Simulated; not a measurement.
# Electron bands of CaH₂O₂

Portlandite (CaH₂O₂) in the trigonal space group P3̄m1; a = 3.589 Å and c = 4.911 Å. These bands were computed with PBEsol (a plane-wave cutoff of 420 eV and 12 × 12 × 6 k-points). Dots are the computed points. Zero is the top of the valence band.

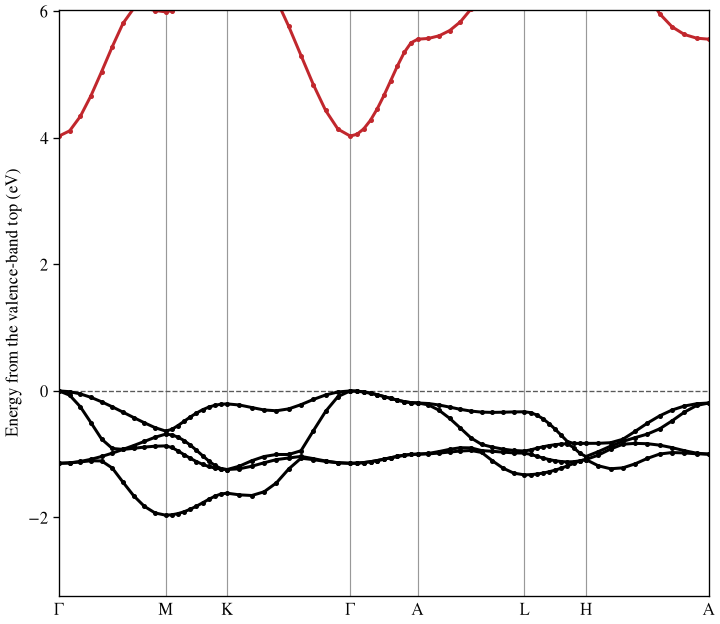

## Read from the plot

1. Where on the path is the highest filled state?
2. Where is the bottom of the conduction band?
3. Is the gap on this path direct, and how large is it?

## Answers

1. At Γ.
2. At Γ.
3. Direct, 4.03 eV.

PBEsol as a rule gives too small a gap, so the measured one is probably larger.

Cost of the run (SCF and bands, PBEsol, CaH2O2, 5 atoms, k-mesh 12×12×6, cutoff 420 eV): 9.8 s of wall time on 1 × NVIDIA H100 80GB HBM3 (shared by up to 6 runs) with 3 threads of AMD EPYC 7R13 (Zen 3), shared host.
